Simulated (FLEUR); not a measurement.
**A series of single points on Sr**

System: Sr (Im-3m, 1 atom in the cell).
Method: Kohn-Sham DFT of a periodic cell, PBE, all-electron, no spin polarisation (FLEUR MaX-R8.1 (later development tree)).

The 7 runs differ only in the geometry, by an even scaling of the cell at fixed fractional positions. The structure derives from an entry of the Crystallography Open Database.

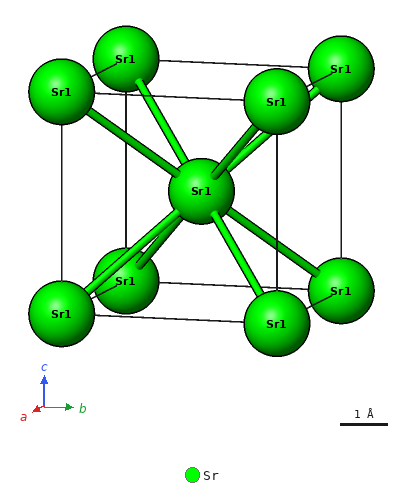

Figure 1. The structure of run 4 (ball-and-stick view of the cell 2 times as large as that of the calculation, set on its symmetry axes, seen slightly off an axis; atoms are numbered from 1 in the order of the input).

**Input of run 4**
```
<?xml version="1.0" encoding="UTF-8" standalone="no"?>
<fleurInput fleurInputVersion="0.39">
   <comment>
      Sr                                                                                                  
   </comment>
   <calculationSetup>
      <cutoffs Kmax="4.1" Gmax="12.7" GmaxXC="12.7" numbands="0"/>
      <scfLoop itmax="60" minDistance="0.00001" maxIterBroyd="15" imix="Anderson" alpha="0.05" precondParam="0.0" spinf="2.0" sdNocoIR="T"/>
      <coreElectrons ctail="T" frcor="F" kcrel="0" coretail_lmax="0"/>
      <xcFunctional name="pbe" relativisticCorrections="F"/>
      <magnetism jspins="1"/>
      <soc l_soc="F" theta="0.0" phi="0.0" spav="F"/>
      <expertModes spex="0" secvar="F"/>
      <geometryOptimization l_f="T" forcealpha="1.0" forcemix="BFGS" epsdisp="0.0005" epsforce="0.0002"/>
      <ldaU l_linMix="F" mixParam="0.05" spinf="1.0"/>
   </calculationSetup>
   <cell>
      <bzIntegration valenceElectrons="10.0" mode="hist" fermiSmearingEnergy="0.00183747">
         <kPointListSelection listName="default-1"/>
         <!-- k-points included here -->
         <xi:include xmlns:xi="http://www.w3.org/2001/XInclude" href="kpts.xml"> </xi:include>
      </bzIntegration>
      <!-- symmetry operations included here -->
      <xi:include xmlns:xi="http://www.w3.org/2001/XInclude" href="sym.xml"> </xi:include>
      <bulkLattice scale="1.0">
         <bravaisMatrix>
            <row-1>   -4.6014831134009997     4.6014831134009997     4.6014831134009997</row-1>
            <row-2>    4.6014831134009997    -4.6014831134009997     4.6014831134009997</row-2>
            <row-3>    4.6014831134009997     4.6014831134009997    -4.6014831134009997</row-3>
         </bravaisMatrix>
      </bulkLattice>
   </cell>
   <atomSpecies>
      <species name="Strontium (Sr)" element="Sr" atomicNumber="38">
         <mtSphere radius="2.66" gridPoints="879" logIncrement="0.014"/>
         <atomicCutoffs lmax="11" lnonsphr="8"/>
         <electronConfig flipSpins="F">
            <coreConfig>(1s1/2) (2s1/2) (2p1/2) (2p3/2) (3s1/2) (3p1/2) (3p3/2) (3d3/2) (3d5/2)</coreConfig>
            <valenceConfig>(4s1/2) (4p1/2) (4p3/2) (5s1/2)</valenceConfig>
         </electronConfig>
         <energyParameters s="5" p="4" d="4" f="4"/>
         <lo type="SCLO" l="0" n="4" eDeriv="0"/>
         <lo type="HELO" l="1" n="5" eDeriv="0"/>
         <lo type="HELO" l="1" n="5" eDeriv="1"/>
         <lo type="SCLO" l="2" n="4" eDeriv="2"/>
         <lo type="SCLO" l="3" n="4" eDeriv="2"/>
      </species>
   </atomSpecies>
   <atomGroups>
      <atomGroup species="Strontium (Sr)">
         <relPos label="                   1">.0000000000 .0000000000 .0000000000</relPos>
         <force calculate="T" relaxXYZ="TTT"/>
      </atomGroup>
   </atomGroups>
   <output dos="F" band="F" slice="F">
      <checks vchk="F" cdinf="F"/>
      <bandDOS minEnergy="-.5*Htr" maxEnergy="0.5*Htr" sigma="0.015" storeEVData="T"/>
      <vacuumDOS vacdos="F" integ="F" star="F" nstars="0" locx1="0.0" locy1="0.0" locx2="0.0" locy2="0.0" nstm="0" tworkf="0.0"/>
      <unfoldingBand unfoldBand="F" supercellX="1" supercellY="1" supercellZ="1"/>
      <plotting iplot="0" polar="F">
         <plot TwoD="T" vec1="  1.0  0.0  0.0" vec2="  0.0  1.0  0.0" vec3="  0.0  0.0  1.0" zero="  0.0  0.0  0.0" file="plot"/>
      </plotting>
      <chargeDensitySlicing numkpt="0" minEigenval="0.0" maxEigenval="0.0" nnne="0" pallst="F"/>
      <specialOutput eonly="F"/>
      <moessbauerParams electricFieldGradient="T" isomerShift="T" coreHyperfine="T" valenceHyperfine="T"/>
      <magneticCircularDichroism mcd="F" energyLo="-10.0" energyUp="0.0"/>
   </output>
  <!-- We include the file relax.xml here to enable relaxations (see documentation) -->
  <xi:include xmlns:xi="http://www.w3.org/2001/XInclude" href="relax.xml"> <xi:fallback/> </xi:include>
</fleurInput>
```

Command:
```bash
inpgen -f crystal.txt -profile fastHighL; fleur_MPI
```

Run 6 has the same physical settings and fractional positions; its lattice vectors (Å) are:
```
  -2.467043    2.467043    2.467043
   2.467043   -2.467043    2.467043
   2.467043    2.467043   -2.467043
```

**Results, with one run withheld**

```csv
run,volume per atom (Å³),"free energy per atom, from the lowest run given (meV)"
1,54.286,0.00
2,55.441,1.32
3,56.596,4.26
4,57.751,8.64
5,58.906,14.31
6,60.061,?
7,61.216,29.00
```

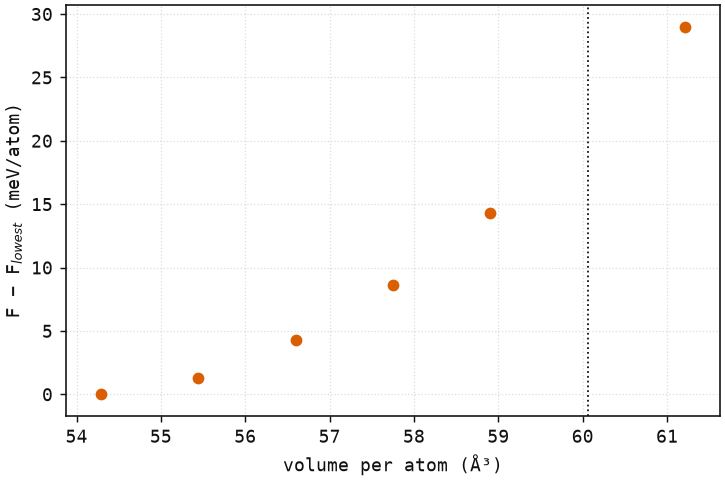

Figure 2. Free energy per atom of the runs given; the dotted line marks run 6.

Estimate the energy of run 6 from the others.

A cubic polynomial in V^(−2/3) (the Birch–Murnaghan form), fitted to the 6 runs given, misses them by under 0.01 meV per atom. With x = V^(−2/3) − 0.06729 Å⁻², it reads F = 6.7253 − 5001 x + 9.1753e+05 x² + 1.5964e+06 x³ (meV per atom). At run 6 it gives 21.14 meV per atom, and the run itself gives 21.14. The fit has no minimum inside this range.

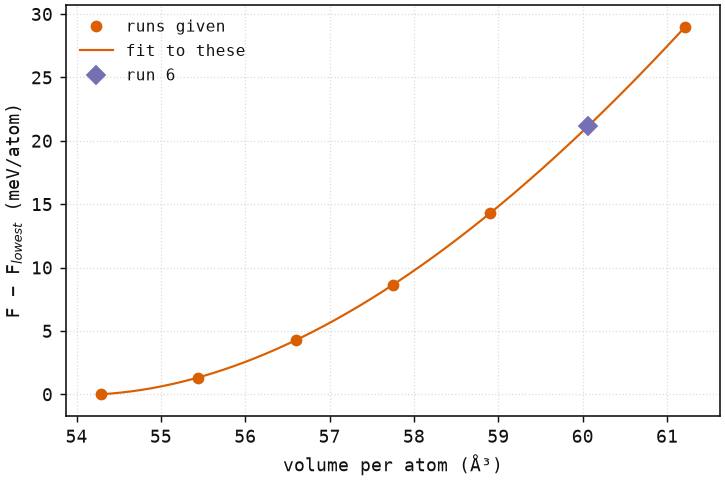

Figure 3. The fit and the withheld run.

**Output (run 6)**
```
Welcome to FLEUR        (www.flapw.de)
      MaX-Release 8.1          (www.max-centre.eu)

 ========== k-point set info ==========
 Selected k-point list: default-1
 k-point list type: mesh
 8 x 8 x 8
 Number of k points: 29

 ------------Calculation Setup---------------------------
 Number of MPI-tasks      :            1
 Number of PE/node        :            1
 Number of OMP-threads    :            1
 Most efficient MPI parallelization for:
           1          29
 Additional eigenvalue parallelization possible
 Number of basis functions:          525
 Approximate size of matrices (H+S) per k-point:         0.004 GB
 --------------------------------------------------------

 Iteration:     1   Distance:       1.38195618 me/bohr^3

 Iteration:     2   Distance:       1.31349729 me/bohr^3

 Iteration:     3   Distance:       0.23518567 me/bohr^3

 Iteration:     4   Distance:       0.12830617 me/bohr^3

 Iteration:     5   Distance:       0.03703529 me/bohr^3

 Iteration:     6   Distance:       0.00508722 me/bohr^3

 Iteration:     7   Distance:       0.00401087 me/bohr^3

 Iteration:     8   Distance:       0.00040643 me/bohr^3

 Iteration:     9   Distance:       0.00003412 me/bohr^3

 Iteration:    10   Distance:       0.00003193 me/bohr^3

 Iteration:    11   Distance:       0.00000225 me/bohr^3

 ********************************************************************
 Run finished successfully
 Stop message:
   all done
 ********************************************************************
```

Wall times: PBE equation of state (6 runs), 13 to 16 s each; PBE single point, 20 s. They ran on one thread of Intel Xeon 6975P-C (Granite Rapids). This isn't a like-for-like benchmark. The hosts were shared with other jobs, which can slow a run.
